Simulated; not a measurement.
# MnF2: optical spectrum from first principles, part 2 of 2

Wanted: where MnF2 starts to absorb, how strongly, and its refractive index.

DFT, PBE, plane-wave PAW, default files, scalar-relativistic, independent-particle optical response without local fields.

So far: Starting point; Spectrum.

In doubt: warnings of the run leave room for a lower electronic state, so energies may not be the lowest and differences between runs may mislead.

### Step 2. Spectrum (continued)

The reflectivity at normal incidence has structure finer than the step of the table below, so its rows give means over 1 eV, whole bins alone (the curve runs from 0 to 20 eV). Peaks (eV: height): E ∥ x or y 6.8: 13.7, 7.8: 14.5, 9.0: 14.5, 12.9: 6.90, 18.4: 6.41; E ∥ z 7.0: 17.2, 8.8: 23.3, 13.4: 8.23, 18.1: 6.05.

Reflectivity at normal incidence against photon energy; means over each step:

| photon energy (eV) | E ∥ x or y (%) | E ∥ z (%) |
| --- | --- | --- |
| 1 | 5.77 | 6.29 |
| 2 | 6.08 | 6.69 |
| 3 | 6.66 | 7.04 |
| 4 | 6.90 | 7.45 |
| 5 | 7.15 | 8.02 |
| 6 | 8.79 | 9.99 |
| 7 | 12.3 | 15.0 |
| 8 | 12.7 | 13.5 |
| 9 | 12.2 | 20.1 |
| 10 | 7.25 | 10.3 |
| 11 | 5.26 | 4.30 |
| 12 | 5.68 | 5.78 |
| 13 | 6.53 | 7.36 |
| 14 | 5.88 | 7.69 |
| 15 | 4.23 | 6.69 |
| 16 | 4.57 | 4.39 |
| 17 | 5.41 | 4.71 |
| 18 | 6.21 | 5.76 |
| 19 | 5.96 | 5.17 |

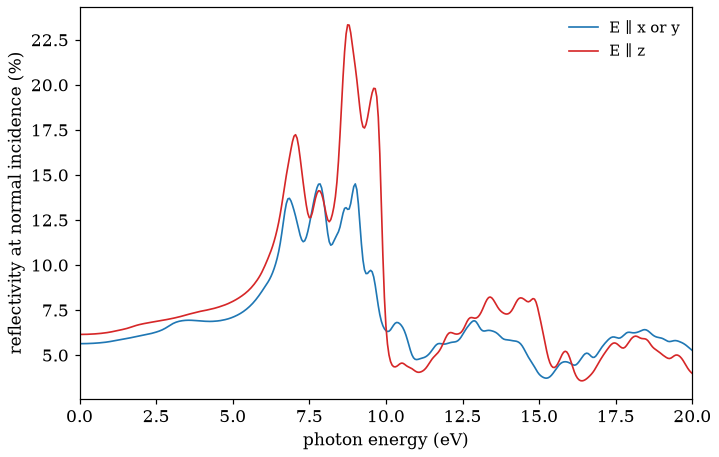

Reflectivity at normal incidence, plotted against photon energy.

The loss function −Im 1/ε at q → 0 has structure finer than the step of the table below, so its rows give means over 1 eV, whole bins alone (the curve runs from 0 to 20 eV). Peaks (eV: height): E ∥ x or y 9.7: 0.400, 14.6: 0.420; E ∥ z 9.9: 0.798, 15.1: 0.562, 19.7: 0.552.

Loss function −Im 1/ε at q → 0 against energy loss; means over each step:

| energy loss (eV) | E ∥ x or y | E ∥ z |
| --- | --- | --- |
| 1 | 5.0e-4 | 3.6e-4 |
| 2 | 0.00528 | 0.00658 |
| 3 | 0.0151 | 0.0177 |
| 4 | 0.0368 | 0.0279 |
| 5 | 0.0385 | 0.0318 |
| 6 | 0.0352 | 0.0282 |
| 7 | 0.0969 | 0.0961 |
| 8 | 0.180 | 0.152 |
| 9 | 0.291 | 0.260 |
| 10 | 0.360 | 0.546 |
| 11 | 0.323 | 0.327 |
| 12 | 0.285 | 0.271 |
| 13 | 0.328 | 0.309 |
| 14 | 0.385 | 0.387 |
| 15 | 0.378 | 0.504 |
| 16 | 0.333 | 0.448 |
| 17 | 0.353 | 0.380 |
| 18 | 0.421 | 0.459 |
| 19 | 0.502 | 0.525 |

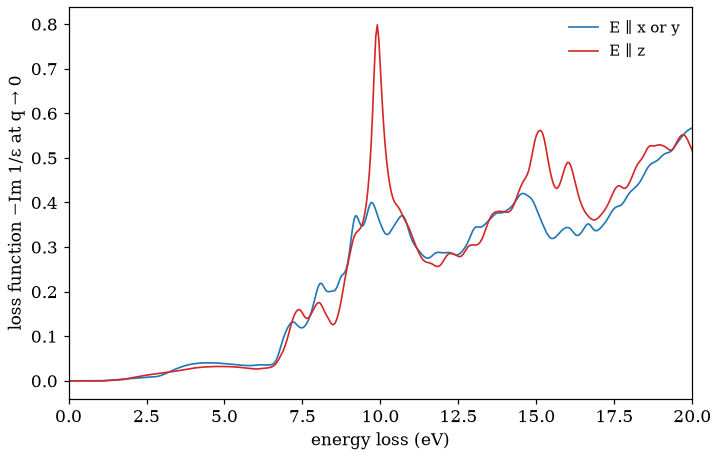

Loss function −Im 1/ε at q → 0, plotted against energy loss.

From ε follow the optical constants at some laser and lamp lines:

| wavelength (nm) | n xy | k xy | R (%) xy | 1/α xy | n z | k z | R (%) z | 1/α z |
| --- | --- | --- | --- | --- | --- | --- | --- | --- |
| 1064 | 1.64 | 0.001 | 5.8 | 82 µm | 1.67 | 0.001 | 6.3 | 104 µm |
| 800 | 1.64 | 0.006 | 5.9 | 11 µm | 1.68 | 0.004 | 6.5 | 15 µm |
| 633 | 1.65 | 0.012 | 6.1 | 4.3 µm | 1.70 | 0.014 | 6.7 | 3.5 µm |
| 532 | 1.66 | 0.017 | 6.2 | 2.5 µm | 1.71 | 0.027 | 6.8 | 1.6 µm |
| 365 | 1.71 | 0.064 | 6.9 | 456 nm | 1.73 | 0.055 | 7.2 | 524 nm |
| 308 | 1.70 | 0.095 | 6.9 | 257 nm | 1.75 | 0.077 | 7.5 | 319 nm |
| 193 | 1.93 | 0.128 | 10.2 | 120 nm | 2.04 | 0.126 | 11.8 | 122 nm |

Rows near the edge hang on the gap, which this functional as a rule makes too small, and phonon-assisted absorption is left out.

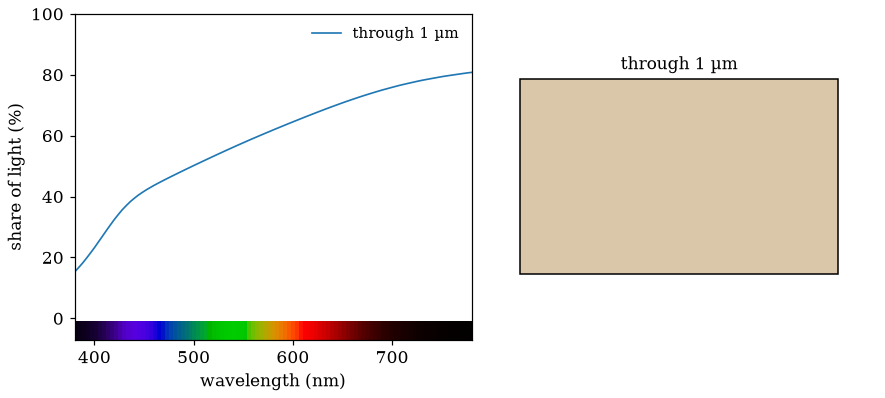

Light through 1 µm across the visible range, with the colour that it makes of daylight (sRGB).

Through 1 µm of it, D65 light comes out yellow (x = 0.351, y = 0.364; 58 % transmitted). A larger true gap would move the edge to shorter wavelengths and change the colour.

At 1064 nm the birefringence n(z) − n(x) is +0.038: the crystal is uniaxial positive at this level.

The f-sum over the summed bands holds 26.5 of the cell's 58 electrons outside the frozen cores. Up to 20 eV the strength has a mean oscillator energy of 11.1 eV, and these transitions give 76 % of ε∞ − 1 along x; the rest comes from higher ones.

### Step 3. Outcome

```
electronic dielectric constant ε∞, mean over x, y and z (by symmetry where fewer were run) (independent particles)                                  : 2.67
absorption onset, first axis (α over 10⁴ cm⁻¹, or the direct gap if that lies higher)                                                               : 3.01 eV
main peak of Im epsilon, first axis                                                                                                                 : 7.87 eV
photocurrent from vertical transitions in a film 500 nm thick on a perfect mirror (two passes), AM1.5G, no front reflection, all carriers collected : 8.38 mA/cm²
```

**Reading.** At this level (PBE, independent particles) MnF2 has a mean ε∞ = 2.67 and n = 1.63 at 1550 nm (E ∥ x); absorption sets in near 3.0 eV, and Im ε peaks at 7.9 eV (E ∥ x). The absorption coefficient passes 10⁴ cm⁻¹ only at 3.01 eV, 1.91 eV above the least direct gap: the lowest transitions are weak or forbidden for this polarisation, or few states take part. Distinct maxima of Im ε, read by a parabola through the highest points, lie at 7.03 eV (2.0), 7.87 eV (2.7), 8.95 eV (2.7) and 12.88 eV (1.4) for E ∥ x or y. The static values by axis are 2.63 (xy), 2.75 (z). The f-sum over the summed bands holds 26.5 of the cell's 58 electrons outside the frozen cores. Up to 20 eV the strength has a mean oscillator energy of 11.1 eV, and these transitions give 76 % of ε∞ − 1 along x; the rest comes from higher ones. Through 1 µm of it, D65 light comes out yellow (x = 0.351, y = 0.364; 58 % transmitted). A larger true gap would move the edge to shorter wavelengths and change the colour. At 1064 nm the birefringence n(z) − n(x) is +0.038: the crystal is uniaxial positive at this level. Excitons and phonon-assisted transitions are missing, and so are local fields; PBE gaps are as a rule too small, which pulls the onset down and ε∞ up. In the base run ε includes the program's bounded estimate of what the bands above those summed add. The magnetic state comes from one start and need not be the lowest.

The run (SCF and optical response, PBE, spin-polarised, MnF2, 6 atoms, k-mesh 5×5×7, cutoff 420 eV, dense mesh 6×6×6) took 1.7 min on 4 threads of Intel Xeon at 2.50GHz (Skylake/Cascade Lake), shared host.

[Logs are printed without paths, hosts, clocks, repeated set-up lines and the standing remarks that a program may print on its own settings, such as how far it seeks lower states.]

[Hosts, paths, dates, database ids (printed as entryN), source tags and the programs' standing remarks are cut or masked in the printed files.]
